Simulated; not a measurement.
# Birefringence of PbI₂

PbI₂, trigonal, space group P3̄m1 (No. 164), a = 4.555 Å and c = 6.977 Å. The response was computed with PBEsol and spin–orbit coupling, from independent transitions between the bands, on a mesh of 9 × 9 × 5 k-points with the bands interpolated in between.

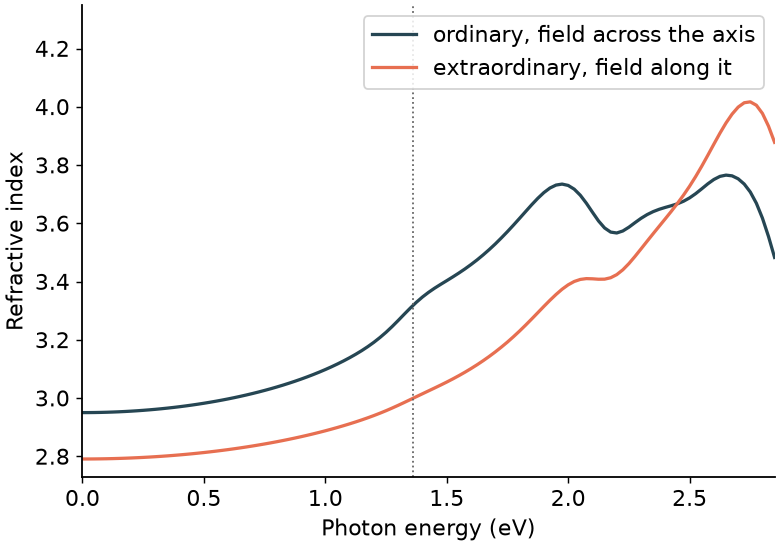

```
photon energy (eV)  ordinary  extraordinary  difference
                 0     2.950          2.791      −0.159
                 1     3.098          2.888      −0.210
```

In this calculation the crystal is optically negative below the gap: light polarised along the optic axis sees the lower index, and the difference far below the gap is −0.159. At 1.3 eV, just below the smallest vertical gap of 1.36 eV, it is −0.291. The dotted line marks that gap. Local fields are left out. They act differently on the two directions and can change the difference.

Excitons, which would raise the index near the gap, are left out. PBEsol as a rule gives too small a gap, and with it too large a refractive index.

The run (SCF, optical response and bands, PBEsol, spin-orbit, PbI2, 3 atoms, k-mesh 6×6×4, cutoff 420 eV, dense mesh 9×9×5) took 10 min on 4 threads of Arm Neoverse V2, shared host.
